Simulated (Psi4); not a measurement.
# ClF (chlorine monofluoride): BLYP/cc-pVTZ

Aim: the energy change on altering one bond length of ClF (chlorine monofluoride) at BLYP/cc-pVTZ, from 2 runs. 

The results are computed with Psi4 1.11.

1 further run of the same task is left out (it didn't finish).

**The experiment to reproduce.**

NIST CCCBDB quotes, for the gas: dipole moment 0.88 D.

How close the calculation comes is told below.

### 1 The molecule

ClF: 2 atoms, total charge 0, spin state singlet. SMILES: `FCl`. The coordinates come from a PBE0-D4/def2-TZVP relaxation.

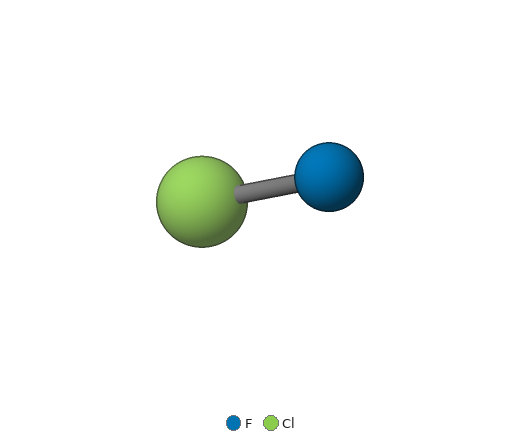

The structure, seen from a chosen angle (fluorine blue, chlorine green).

### 2 Energy and gradient at BLYP/cc-pVTZ

File calc.dat:

```
memory 2200 mb

molecule m {
  0 1
  F
  Cl 1 1.61967
  units angstrom
  symmetry c1
}

set {
  basis cc-pVTZ
  puream true
  e_convergence 1e-09
  d_convergence 1e-08
  scf_type pk
  dft_radial_points 99
  dft_spherical_points 590
}

result, w = gradient('blyp', return_wfn=True)
oeprop(w, 'QUADRUPOLE', 'MAYER_INDICES', 'WIBERG_LOWDIN_INDICES', title='BLYP')
```

The run is started by

```bash
$ psi4 calc.dat calc.out -n 1
```

calc.out, shortened:

```text
[...]
  Running in c1 symmetry.
[...]
  Nuclear repulsion =   49.988030421326577
[...]
  Multiplicity = 1
[...]
  Nalpha       = 13
  Nbeta        = 13
[...]
    Number of basis functions: 64
[...]
   @RKS iter   1:  -559.98363592976204   -6.50741e-02   5.20977e-03 DIIS/ADIIS
[...]
   @RKS iter  10:  -560.01359471376793    1.13687e-13   6.86797e-10 DIIS
[...]
    Orbital Energies [Eh]
    ---------------------
    Doubly Occupied:
       1A   -100.841809     2A    -24.332833     3A     -9.252224
       4A     -7.093077     5A     -7.071894     6A     -7.071894
       7A     -1.136430     8A     -0.753834     9A     -0.487621
      10A     -0.420724    11A     -0.420724    12A     -0.277263
      13A     -0.277263
[...]
  @RKS Final Energy:  -560.01359471376793
   => Energetics <=
    Nuclear Repulsion Energy =             49.9880304213265774
    One-Electron Energy =                -873.5736108701178182
    Two-Electron Energy =                 302.2070838826400632
    DFT Exchange-Correlation Energy =     -38.6350981476167590
    Empirical Dispersion Energy =           0.0000000000000000
    VV10 Nonlocal Energy =                  0.0000000000000000
    Total Energy =                       -560.0135947137679295
[...]
  -Total Gradient:
     Atom            X                  Y                   Z
    ------   -----------------  -----------------  -----------------
       1       -0.000000000000     0.000000000000     0.032828434151
       2        0.000000000000    -0.000000000000    -0.032825008623
[...]
 Multipole Moments:
 ------------------------------------------------------------------------------------
     Multipole            Electronic (a.u.)      Nuclear  (a.u.)        Total (a.u.)
 ------------------------------------------------------------------------------------
 L = 1.  Multiply by 2.5417464519 to convert [e a0] to [Debye]
 Dipole X            :         -0.0000000            0.0000000           -0.0000000
 Dipole Y            :         -0.0000000            0.0000000           -0.0000000
 Dipole Z            :         -0.1466578            0.4680760            0.3214182
 Magnitude           :                                                    0.3214182
 L = 2.  Multiply by 1.3450342976 to convert [e a0^2] to [Debye ang]
 Quadrupole XX       :        -12.9561557            0.0000000          -12.9561557
 Quadrupole XY       :         -0.0000000            0.0000000           -0.0000000
[...]
```

It took 23 s on 1 thread of Intel Xeon at 2.50GHz (Skylake/Cascade Lake), shared host; peak memory 0.63 GiB.

### 3 The distorted shape: a single-point energy at BLYP/cc-pVTZ

File calc.py:

```python
import psi4

psi4.set_memory(2200000000)
psi4.set_num_threads(1)
psi4.set_output_file('output.dat', False)

mol = psi4.geometry("""
0 1
F      0.00000000     0.00000000    -0.85914509
Cl     0.00000000     0.00000000     3.11986224
units au
symmetry c1
no_reorient
no_com
""")

psi4.set_options({
    'puream': True,
    'e_convergence': 1e-09,
    'd_convergence': 1e-08,
    'scf_type': 'pk',
    'dft_radial_points': 99,
    'dft_spherical_points': 590,
})

e_tot = psi4.energy('blyp/cc-pVTZ', molecule=mol)
print(f'blyp/cc-pVTZ energy: {e_tot:.10f} Eh')
for k, v in sorted(psi4.core.scalar_variables().items()):
    print(f'{k:45s} {v:18.10f}')
```

The run is started by

```bash
$ python calc.py
```

output.dat, shortened:

```text
[...]
  Running in c1 symmetry.
[...]
  Nuclear repulsion =   38.451801494922101
[...]
  Multiplicity = 1
[...]
  Nalpha       = 13
  Nbeta        = 13
[...]
    Number of basis functions: 64
[...]
   @RKS iter   1:  -559.90730288083807   -2.64618e-01   6.73228e-03 DIIS/ADIIS
[...]
   @RKS iter  11:  -559.97539010744265   -6.36646e-11   1.12902e-09 DIIS
[...]
    Orbital Energies [Eh]
    ---------------------
    Doubly Occupied:
       1A   -100.864164     2A    -24.323491     3A     -9.271810
       4A     -7.113414     5A     -7.091829     6A     -7.091829
       7A     -1.048682     8A     -0.778458     9A     -0.432743
      10A     -0.362014    11A     -0.362014    12A     -0.314384
      13A     -0.314384
[...]
  @RKS Final Energy:  -559.97539010744265
   => Energetics <=
    Nuclear Repulsion Energy =             38.4518014949221012
    One-Electron Energy =                -850.6451153910713856
    Two-Electron Energy =                 290.7217649981580507
    DFT Exchange-Correlation Energy =     -38.5038412094513802
    Empirical Dispersion Energy =           0.0000000000000000
    VV10 Nonlocal Energy =                  0.0000000000000000
    Total Energy =                       -559.9753901074426494
[...]
 Multipole Moments:
 ------------------------------------------------------------------------------------
     Multipole            Electronic (a.u.)      Nuclear  (a.u.)        Total (a.u.)
 ------------------------------------------------------------------------------------
 L = 1.  Multiply by 2.5417464519 to convert [e a0] to [Debye]
 Dipole X            :         -0.0000000            0.0000000           -0.0000000
 Dipole Y            :         -0.0000000            0.0000000           -0.0000000
 Dipole Z            :        -44.6628519           45.3053523            0.6425004
 Magnitude           :                                                    0.6425004
[...]
```

The script printed:

```text
blyp/cc-pVTZ energy: -559.9753901074 Eh
CURRENT ENERGY                                   -559.9753901074
CURRENT REFERENCE ENERGY                         -559.9753901074
DD SOLVATION ENERGY                                 0.0000000000
DFT FUNCTIONAL TOTAL ENERGY                      -559.9753901074
DFT TOTAL ENERGY                                 -559.9753901074
DFT VV10 ENERGY                                     0.0000000000
DFT XC ENERGY                                     -38.5038412095
GRID ELECTRONS ALPHA                               12.9999997759
GRID ELECTRONS BETA                                12.9999997759
GRID ELECTRONS TOTAL                               25.9999995519
NUCLEAR REPULSION ENERGY                           38.4518014949
ONE-ELECTRON ENERGY                              -850.6451153911
PCM POLARIZATION ENERGY                             0.0000000000
PE ENERGY                                           0.0000000000
SCF ITERATION ENERGY                             -559.9753901074
SCF ITERATIONS                                     11.0000000000
SCF TOTAL ENERGY                                 -559.9753901074
TWO-ELECTRON ENERGY                               290.7217649982
XC GRID RADIAL POINTS                              99.0000000000
XC GRID SPHERICAL POINTS                          590.0000000000
XC GRID TOTAL POINTS                           109471.0000000000
```

It took 9.3 s on 1 thread of Intel Xeon at 2.50GHz (Skylake/Cascade Lake), shared host; peak memory 0.62 GiB.

### 4 Summary of results

Level: BLYP/cc-pVTZ.

```
                                                          quantity          value
                                         first shape: total energy  -560.01359 Eh
                                        first shape: dipole moment         0.82 D
                                          first shape: HOMO energy       -7.54 eV
                                          first shape: LUMO energy       -3.99 eV
                                        first shape: HOMO–LUMO gap        3.55 eV
                             first shape: largest force on an atom     1.688 eV/Å
                                     distorted shape: total energy  -559.97539 Eh
                                    distorted shape: dipole moment         1.63 D
                                      distorted shape: HOMO energy       -8.55 eV
                                      distorted shape: LUMO energy       -7.62 eV
                                    distorted shape: HOMO–LUMO gap        0.93 eV
energy change with the F1–Cl2 bond stretched from 1.620 to 2.106 Å       1.040 eV
```

What this shows: With the F1–Cl2 bond stretched from 1.620 to 2.106 Å the energy rises by 1.04 eV (100 kJ/mol). The first shape isn't relaxed at this level, so the change isn't measured from a minimum. The largest force (first shape) is 1.69 eV/Å: the shape isn't a stationary point for this species at this level. Experiment gives 0.88 D for the dipole moment (NIST CCCBDB), so the computed value is 0.06 D (7 %) too low.
